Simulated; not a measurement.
# TaN (Fm-3m): a soft mode frozen in, part 2 of 3

Which phase does TaN (Fm-3m) fall into along its unstable mode, and how much energy does it gain?

DFT PBEsol, scalar-relativistic, plane waves, PAW; PAW set soft_1.

So far, highest frequency on the path or at a solved wavevector (cm⁻¹): step 2 (phonons on a q mesh) 617. Also lowest frequency on the path (cm⁻¹): step 2 -262.

### 5. Energy along the mode, all amplitudes (two of the runs are shown above)

An imaginary frequency means negative curvature, so the energy should fall and then rise again as anharmonic terms take over.

This step gave:

```yaml
depth_at_the_lowest_point_sampled: 19.92 meV/atom
largest_atomic_shift_at_that_point: 0.14 Å
```

Energy from the parent against largest atomic shift:

```
largest atomic shift (Å)  energy from the parent (meV/atom)
                   0.000                                  0
                   0.040                              -3.68
                   0.080                              -11.0
                   0.140                              -19.9
                   0.220                              -13.8
                   0.320                               62.3
```

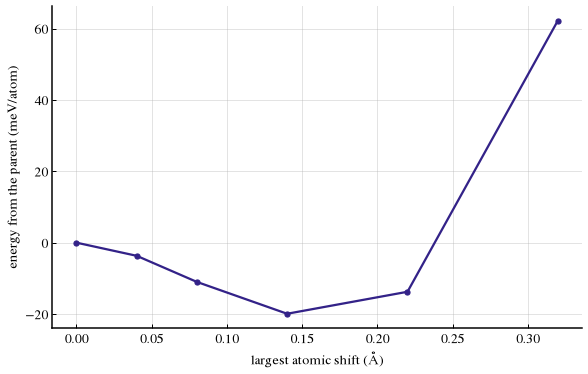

Energy from the parent, plotted against largest atomic shift.

Displacement at unit largest shift by atom:

| atom | x (Å) | y (Å) | z (Å) | size |
| --- | --- | --- | --- | --- |
| Ta1 | 0.402 | 0.000 | -0.402 | 0.569 |
| Ta2 | -0.402 | 0.000 | 0.402 | 0.569 |
| Ta3 | 0.402 | 0.000 | -0.402 | 0.569 |
| Ta4 | -0.402 | 0.000 | 0.402 | 0.569 |
| N5 | -0.707 | 0.000 | -0.707 | 1.000 |
| N6 | 0.707 | 0.000 | 0.707 | 1.000 |
| N7 | 0.707 | 0.000 | 0.707 | 1.000 |
| N8 | -0.707 | 0.000 | -0.707 | 1.000 |

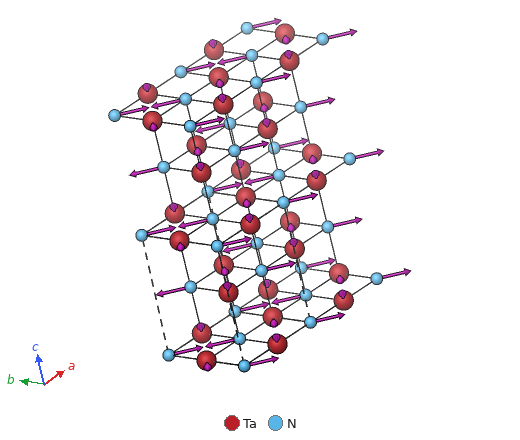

Displacement at unit largest shift as arrows, the longest 1.000 Å. 2×1×2 cells are drawn. Some periodic images of atoms are drawn too.

The lowest of the steps tried is at 0.14 Å, 19.9 meV/atom below the parent; the bottom of the well need not coincide with a step.

### 6. Relaxing from the distorted cell

Starting from the lowest point found, all atoms and the cell are let go, so that strain and other modes of the same symmetry can join in.

Input file input.yaml:

```yaml
crystal:
  lattice:
    - [0.0, 0.0, -4.3747874036]
    - [4.3747874036, 0.0, 0.0]
    - [2.1873937018, -4.3747874036, -2.1873937018]
  atoms:
    - { symbol: Ta, position: [0.5128598567, 0.0128598567, 0.0] }
    - { symbol: Ta, position: [-0.0128598567, 0.4871401433, 0.0] }
    - { symbol: Ta, position: [0.2628598567, 0.2628598567, 0.5] }
    - { symbol: Ta, position: [0.7371401433, 0.7371401433, 0.5] }
    - { symbol: "N", position: [0.7726285166, 0.2273714834, 0.5] }
    - { symbol: "N", position: [0.2273714834, 0.7726285166, 0.5] }
    - { symbol: "N", position: [0.4773714834, 0.5226285166, 0.0] }
    - { symbol: "N", position: [0.0226285166, -0.0226285166, 0.0] }
kpoints:
  mp_grid: { grid: [10, 10, 10] }
hamiltonian:
  xc: pbesol
  pseudopotentials: { kind: paw, paw: { folder: soft_1 }, xc_functional: pbe }
scf:
  occupations: { method: methfessel_paxton, width: 0.2 }
output:
  forces: true
  stress: true
  eigenvalues: true
relax:
  adjacent_minimum: "off"
  f_tol: 0.002
  max_steps: 120
  cell: { stress_tol: 0.03 }
```

Run with:

```sh
> dft run input.yaml --threads 4 --pin off --max-ram 10240MiB --backend cpu --events-out ev --progress --plain --runs-dir out
```

Numbers of over 12 decimals in the logs are rounded to 6 here.

Output:

```text
[...]
Crystal: 8 atoms, lattice volume = 83.728 Å³
Basis set: ecut = 420 eV, 1647 PW (Γ), exchange–correlation on 60×60×72 points (8 copies of the dense FFT grid, shifted against one another)
Bands: 44, of which v1, the nominal top of the filled ones, is band 36 counted from 1 (35 counted from 0)
Symmetry: 8 space group operations
[...]
k-points: 171 of 1000
[...]
SCF iter   1: F=—  HF=-40752.496313 eV  |F-HF|=—  |Δ(HF+E_count)|=         —  Δρ=4.95e-2  dr2=2.04e0  ethr=3.10e-3  ⟨swp⟩=4.7  Hψ=27801  notcnv=0
[...]
SCF iter   8: F=-40752.080966 eV  HF=-40752.080966 eV  |F-HF|=5.09e-10  |Δ(HF+E_count)|=   7.77e-9  S|Δr|=    0.00e0  Δρ=1.25e-6  dr2=1.07e-9  ethr=6.88e-11  ⟨swp⟩=2.0  Hψ=23842  notcnv=0
SCF 1 converged in 8 iterations: F = -40752.080966 eV  dr2 = 1.07e-9
[...]
relax step   1: F+E_penalty+E_count = -40752.08096597 eV  Δ(F+E_penalty+E_count) = +0.000e0 eV  max|allowed force component| = 5.959e-1 eV/Å  Δτ_max = 0.0000 Å  P = +0.098 GPa  Ω = 83.728 Å³  (8 SCF iters, dr2 threshold 1.00e-7 eV, accepted)
Crystal: 8 atoms, lattice volume = 83.280 Å³
Basis set: ecut = 420 eV, 1615 PW (Γ), exchange–correlation on 60×60×72 points (8 copies of the dense FFT grid, shifted against one another)
[...]
SCF iter   6: F=-40752.185610 eV  HF=-40752.185610 eV  |F-HF|=2.42e-7  |Δ(HF+E_count)|=   2.16e-6  S|Δr|=    0.00e0  Δρ=2.42e-5  dr2=5.08e-7  ethr=1.11e-9  ⟨swp⟩=5.4  Hψ=37194  notcnv=0
SCF 2 converged in 6 iterations: F = -40752.185610 eV  dr2 = 5.08e-7
relax step   2: F+E_penalty+E_count = -40752.18560979 eV  Δ(F+E_penalty+E_count) = -1.046e-1 eV  max|allowed force component| = 1.103e-1 eV/Å  Δτ_max = 0.0512 Å  P = +2.407 GPa  Ω = 83.280 Å³  energy of the carried Pulay correction = +8.357e-4 eV  (6 SCF iters, dr2 threshold 8.00e-7 eV, accepted)
Crystal: 8 atoms, lattice volume = 84.235 Å³
Basis set: ecut = 420 eV, 1643 PW (Γ), exchange–correlation on 60×60×72 points (8 copies of the dense FFT grid, shifted against one another)
[...]
SCF iter   5: F=-40752.194931 eV  HF=-40752.194931 eV  |F-HF|=8.93e-8  |Δ(HF+E_count)|=   2.96e-6  S|Δr|=    0.00e0  Δρ=1.63e-5  dr2=2.10e-7  ethr=1.11e-9  ⟨swp⟩=5.1  Hψ=35842  notcnv=0
SCF 3 converged in 5 iterations: F = -40752.194931 eV  dr2 = 2.10e-7
[...]
relax step   3: F+E_penalty+E_count = -40752.19493052 eV  Δ(F+E_penalty+E_count) = -9.321e-3 eV  max|allowed force component| = 3.056e-2 eV/Å  Δτ_max = 0.0141 Å  P = -1.647 GPa  Ω = 84.235 Å³  energy of the carried Pulay correction = -9.414e-4 eV  (5 SCF iters, dr2 threshold 8.00e-7 eV, accepted)
[...]
relax step   4: F+E_penalty+E_count = -40752.19890499 eV  Δ(F+E_penalty+E_count) = -3.974e-3 eV  max|allowed force component| = 1.190e-2 eV/Å  Δτ_max = 0.0049 Å  P = -0.117 GPa  Ω = 83.870 Å³  energy of the carried Pulay correction = -2.640e-4 eV  (4 SCF iters, dr2 threshold 8.00e-7 eV, accepted)
[...]
relax step   5: F+E_penalty+E_count = -40752.19901670 eV  Δ(F+E_penalty+E_count) = -1.117e-4 eV  max|allowed force component| = 5.269e-3 eV/Å  Δτ_max = 0.0007 Å  P = +0.051 GPa  Ω = 83.832 Å³  energy of the carried Pulay correction = -1.943e-4 eV  (4 SCF iters, dr2 threshold 8.62e-8 eV, accepted)
[...]
relax step   6: F+E_penalty+E_count = -40752.19900903 eV  Δ(F+E_penalty+E_count) = +7.674e-6 eV  max|allowed force component| = 3.484e-4 eV/Å  Δτ_max = 0.0007 Å  P = +0.003 GPa  Ω = 83.842 Å³  energy of the carried Pulay correction = -2.130e-4 eV  (4 SCF iters, dr2 threshold 1.01e-8 eV, accepted)
[...]
relax step   7: F+E_penalty+E_count = -40752.19965618 eV  Δ(F+E_penalty+E_count) = -6.472e-4 eV  max|allowed force component| = 3.496e-4 eV/Å  Δτ_max = 0.0000 Å  P = +0.013 GPa  Ω = 83.842 Å³  stress off target by 8.81e-2 GPa  SCF on the basis re-selected at this cell (its energy is not comparable with the rows above)  (6 SCF iters)
[...]
relax step   8: F+E_penalty+E_count = -40752.19965626 eV  Δ(F+E_penalty+E_count) = -7.943e-8 eV  max|allowed force component| = 7.627e-5 eV/Å  Δτ_max = 0.0001 Å  P = +0.002 GPa  Ω = 83.848 Å³  energy of the carried Pulay correction = -9.528e-6 eV  (4 SCF iters, dr2 threshold 1.94e-8 eV, accepted)
[...]
SCF iter   5: F=-40752.199671 eV  HF=-40752.199671 eV  |F-HF|=1.46e-11  |Δ(HF+E_count)|=  3.64e-11  S|Δr|=    0.00e0  Δρ=1.15e-7  dr2=5.91e-12  ethr=1.00e-12  ⟨swp⟩=6.7  Hψ=32959  notcnv=0
SCF 9 converged in 5 iterations: F = -40752.199671 eV  dr2 = 5.91e-12
relax step   9: F+E_penalty+E_count = -40752.19967057 eV  Δ(F+E_penalty+E_count) = -1.431e-5 eV  max|allowed force component| = 1.000e-4 eV/Å  Δτ_max = 0.0000 Å  P = +0.002 GPa  Ω = 83.848 Å³  stress off target by 3.33e-3 GPa  SCF on the basis re-selected at this cell (its energy is not comparable with the rows above)  (5 SCF iters)
[...]
SCF converged after 5 iterations
[...]
Free energy (F): -40752.199671 eV
[...]
Internal energy: -40752.196768 eV  (E = F + TS)
E sigma→0 (E₀):  -40752.198945 eV
Entropy (-TS):   -0.002903 eV (-0.363 meV/atom)
Fermi energy:    21.337194 eV
[...]
--- Forces (eV/Å), atoms counted from 1 ---
  atom   1  Ta    -0.00010003     0.00000000     0.00010003
  atom   2  Ta     0.00010003    -0.00000000    -0.00010003
  atom   3  Ta    -0.00010003     0.00000000     0.00010003
  atom   4  Ta     0.00010003    -0.00000000    -0.00010003
  atom   5  N      0.00007340    -0.00000000     0.00007340
  atom   6  N     -0.00007340     0.00000000    -0.00007340
  atom   7  N     -0.00007340     0.00000000    -0.00007340
  atom   8  N      0.00007340    -0.00000000     0.00007340
  max |Σ_I F_I| component: 2.78e-17 eV/Å
--- Stress (GPa, compression-positive) ---
        0.001231       0.000000       0.000860
        0.000000       0.003328       0.000000
        0.000860       0.000000       0.001231
  P = ⅓ Tr σ = 0.0019 GPa (0.019 kbar)
--- Band table (eV; the first three rows and the last of 171) ---
  k-point 0: bands = [... 32 lower, 18.0110, 19.0867, 19.5760, 19.9717, 21.0512, 21.2501, 21.6249, 21.7994, ... 4 higher]
  k-point 1: bands = [... 32 lower, 17.7226, 19.4125, 19.4926, 20.2834, 20.4325, 20.4646, 22.1682, 22.2333, ... 4 higher]
  k-point 2: bands = [... 32 lower, 17.3710, 18.8766, 19.5530, 19.6818, 20.2921, 21.0076, 22.4323, 22.6551, ... 4 higher]
  k-point 170: bands = [... 32 lower, 21.5705, 21.5705, 21.7634, 21.7634, 22.7416, 22.7416, 23.7983, 23.7983, ... 4 higher]
--- Relaxed structure (7 steps of the walk, 7 accepted, 2 SCFs on fresh bases) ---
  F+E_penalty+E_count = -40752.19967057 eV   max|allowed force component| = 1.000e-4 eV/Å   (the final SCF, on the basis selected at the relaxed cell)
  cell:  # Å, volume = 83.8478 Å³
    - [-0.052930, 0.0, -4.397421]
    - [4.397421, 0.0, 0.052930]
    - [2.172246, -4.336693, -2.172246]
  atoms:
    - { symbol: Ta, position: [0.522720, 0.022720, 0] }
    - { symbol: Ta, position: [-0.022720, 0.477280, 0] }
    - { symbol: Ta, position: [0.272720, 0.272720, 0.500000] }
    - { symbol: Ta, position: [0.727280, 0.727280, 0.500000] }
    - { symbol: N, position: [0.775969, 0.224031, 0.500000] }
    - { symbol: N, position: [0.224031, 0.775969, 0.500000] }
    - { symbol: N, position: [0.474031, 0.525969, 0] }
    - { symbol: N, position: [0.025969, -0.025969, 0] }
```

It took 87 s on 4 threads of Arm Neoverse V1, shared host; peak memory 0.75 GiB; 5.7 min of CPU time.

The steps of the relaxation:

```
step  energy less that of the first step (eV)  largest force component (eV/Å)  pressure (GPa)  volume (Å³)
   1                                   0.0000                          0.5959            0.10        83.73
   2                                  -0.1046                          0.1103            2.41        83.28
   3                                  -0.1140                          0.0306           -1.65        84.24
   4                                  -0.1179                          0.0119           -0.12        83.87
   5                                  -0.1181                          0.0053            0.05        83.83
   6                                  -0.1180                          0.0003            0.00        83.84
  7*                                  -0.1187                          0.0003            0.01        83.84
   8                                  -0.1187                          0.0001            0.00        83.85
  9*                                  -0.1187                          0.0001            0.00        83.85
```

Relaxation steps marked * repeat the geometry before them on a plane-wave basis chosen anew for their cell, so energy and pressure can jump there.

The run keeps the 8 symmetry operations that it works with, so distortions that break them were not tested.

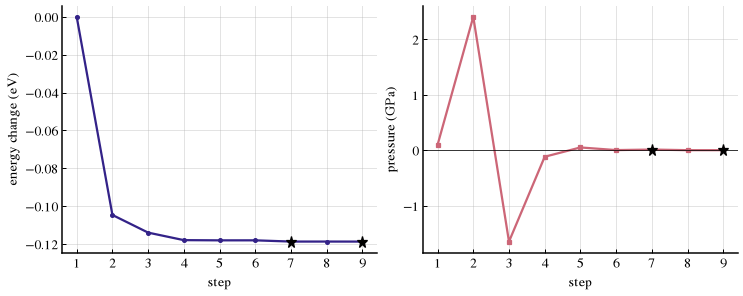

Energy and pressure along the relaxation. Stars mark steps on a basis chosen anew.

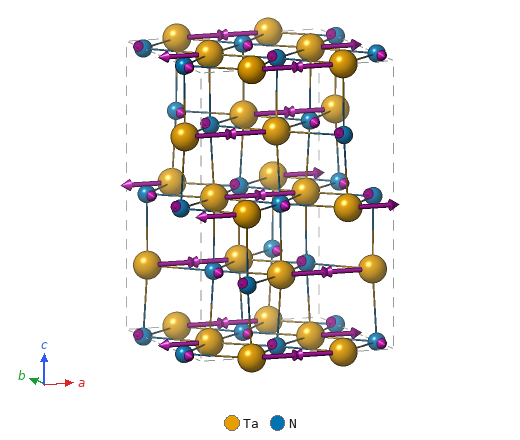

Displacements in the relaxation, exaggerated, measured against the changing cell; the longest in the cell stands for 0.06 Å. Some periodic images of atoms are drawn too.

| conventional cell, symmetrised | before | after | change |
| --- | --- | --- | --- |
| a (Å) | 6.187 | 6.144 | -0.7 % |
| b (Å) | 6.187 | 6.294 | +1.7 % |
| c (Å) | 8.750 | 8.673 | -0.9 % |
| volume (Å³/atom) | 10.47 | 10.48 | +0.1 % |

The atoms that moved most (Å, as changes of fractional coordinates times the final cell):

| atom | dx | dy | dz | length |
| --- | --- | --- | --- | --- |
| Ta2 | -0.043 | 0.000 | 0.043 | 0.061 |
| Ta1 | 0.043 | 0.000 | -0.043 | 0.061 |
| Ta3 | 0.043 | 0.000 | -0.043 | 0.061 |
| Ta4 | -0.043 | 0.000 | 0.043 | 0.061 |
| N8 | -0.015 | 0.000 | -0.015 | 0.021 |
| N6 | 0.015 | 0.000 | 0.015 | 0.021 |
| N5 | -0.015 | 0.000 | -0.015 | 0.021 |
| N7 | 0.015 | 0.000 | 0.015 | 0.021 |

Final coordinates:

```
Ta N
1.0
    -0.05293    0.00000   -4.39742
     4.39742    0.00000    0.05293
     2.17225   -4.33669   -2.17225
Ta N
4 4
Direct
  0.52272 0.02272 0.00000
  0.97728 0.47728 0.00000
  0.27272 0.27272 0.50000
  0.72728 0.72728 0.50000
  0.77597 0.22403 0.50000
  0.22403 0.77597 0.50000
  0.47403 0.52597 0.00000
  0.02597 0.97403 0.00000
```

This step gave:

```
pressure        : 0.001930 GPa
volume per atom : 10.48 Å³
```

The distorted start has space group Fddd; the relaxation ends in Fddd.

### 7. The new phase in its own primitive cell

The relaxed structure is symmetrised, reduced to its primitive cell and relaxed tightly, as its phonons need.

input.yaml, the sections that differ from step 6:

```yaml
crystal:
  lattice:
    - [0.0, 3.1468731395, 4.3366927514]
    - [3.0720194799, 0.0, 4.3366927514]
    - [3.0720194799, 3.1468731395, 0.0]
  atoms:
    - { symbol: Ta, position: [0.7272801658, 0.2727198342, 0.2727198342] }
    - { symbol: Ta, position: [0.2727198342, 0.7272801658, 0.7272801658] }
    - { symbol: Ta, position: [0.9772801658, 0.5227198342, 0.5227198342] }
    - { symbol: Ta, position: [0.5227198342, 0.9772801658, 0.9772801658] }
    - { symbol: "N", position: [0.4740314803, 0.0259685197, 0.4740314803] }
    - { symbol: "N", position: [0.0259685197, 0.4740314803, 0.0259685197] }
    - { symbol: "N", position: [0.7759685197, 0.2240314803, 0.7759685197] }
    - { symbol: "N", position: [0.2240314803, 0.7759685197, 0.2240314803] }
relax:
  adjacent_minimum: "off"
  f_tol: 0.001
  max_steps: 60
  cell: { stress_tol: 0.01 }
# kpoints, hamiltonian, scf, output: as in step 6
```

Output:

```text
[...]
Crystal: 8 atoms, lattice volume = 83.848 Å³
Basis set: ecut = 420 eV, 1635 PW (Γ), exchange–correlation on 72×72×60 points (8 copies of the dense FFT grid, shifted against one another)
Bands: 44, of which v1, the nominal top of the filled ones, is band 36 counted from 1 (35 counted from 0)
Symmetry: 8 space group operations
[...]
k-points: 171 of 1000
[...]
- { symbol: Ta, position: [0.727280, 0.272720, 0.272720] }
    - { symbol: Ta, position: [0.272720, 0.727280, 0.727280] }
    - { symbol: Ta, position: [0.977280, 0.522720, 0.5227198342] }
    - { symbol: Ta, position: [0.522720, 0.977280, 0.977280] }
    - { symbol: N, position: [0.474031, 0.025969, 0.474031] }
    - { symbol: N, position: [0.025969, 0.4740314803, 0.025969] }
    - { symbol: N, position: [0.775969, 0.224031, 0.775969] }
    - { symbol: N, position: [0.224031, 0.7759685197, 0.224031] }
[key lines of the parts left out:]
SCF converged after 6 iterations
Free energy (F): -40752.199671 eV
Fermi energy:    21.337194 eV
P = ⅓ Tr σ = 0.0019 GPa (0.019 kbar)
```

The job ended after 22 s (4 threads; peak memory 0.74 GiB).

Little changed from the start: no atom moved by 0.005 Å and no cell edge by 0.1 %.

This step gave:

```yaml
pressure: 0.001932 GPa
```

The largest force component left is 0.14 meV/Å and the pressure is 0.002 GPa, within the tolerances set. The cell now holds 10.48 Å³/atom.

(Continued in part 3 of 3.)

[Logs are printed without paths, hosts, clocks, repeated set-up lines and the standing remarks that a program may print on its own settings, such as how far it seeks lower states.]

[Hosts, paths, dates, database ids (printed as entryN), source tags and the programs' standing remarks are cut or masked in the printed files.]
